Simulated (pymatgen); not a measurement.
# X-ray and neutron powder patterns of PbBrCl

PbBrCl, orthorhombic, space group Pnma (No. 62), with a = 7.831 Å, b = 4.623 Å and c = 9.296 Å (computed by DFT). The two patterns below are simulations from the same structure, for X-rays of 0.6887 Å and neutrons of 1.1545 Å (without magnetic scattering). The axis d doesn’t depend on the wavelength, so lines of the same planes stand at the same place.

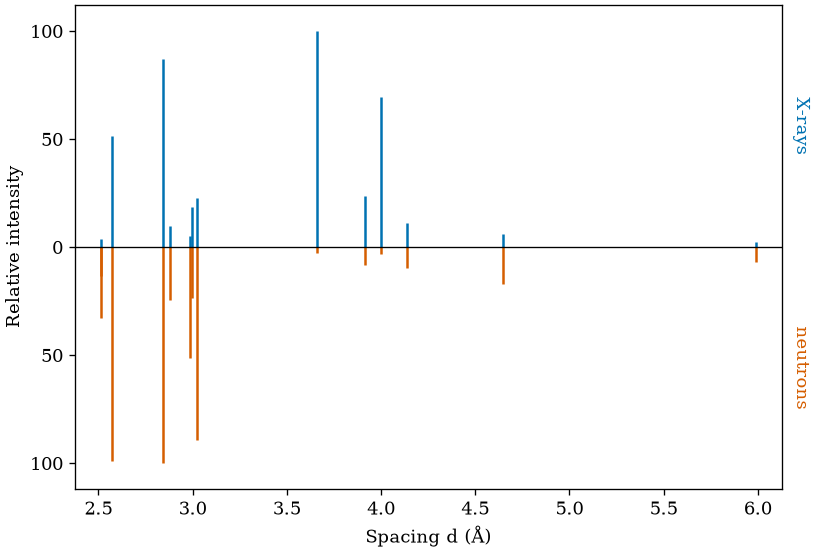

In the range that both cover, (111) (d = 3.659 Å) is the strongest line with X-rays and (211) (d = 2.845 Å) with neutrons. (112) goes from 23 % with X-rays to 89 % with neutrons. (111) goes from 100 % with X-rays to 3 % with neutrons. X-rays scatter from electrons, so Pb with 82 of them outweighs Cl with 17, and the atoms' scattering falls off towards small d. Neutrons scatter from nuclei, without such a fall-off, and with scattering lengths that have nothing to do with the number of electrons: 9.4 fm for Pb, 6.8 fm for Br and 9.6 fm for Cl. The X-ray pattern was computed with B factors of 0.5 to 1.1 Å², the neutron pattern with B factors of 0.2 to 0.3 Å². Both patterns are scaled to their strongest line in the range shown, and some weak lines are left out. Whether PbBrCl takes this structure at room conditions isn't tested here.

Wall times of the underlying runs (pymatgen, PbBrCl), all on 1 thread of Arm Neoverse V1, shared host:

| run | wall time |
| --- | --- |
| X-ray powder pattern | 1.5 s |
| neutron powder pattern | 1.5 s |
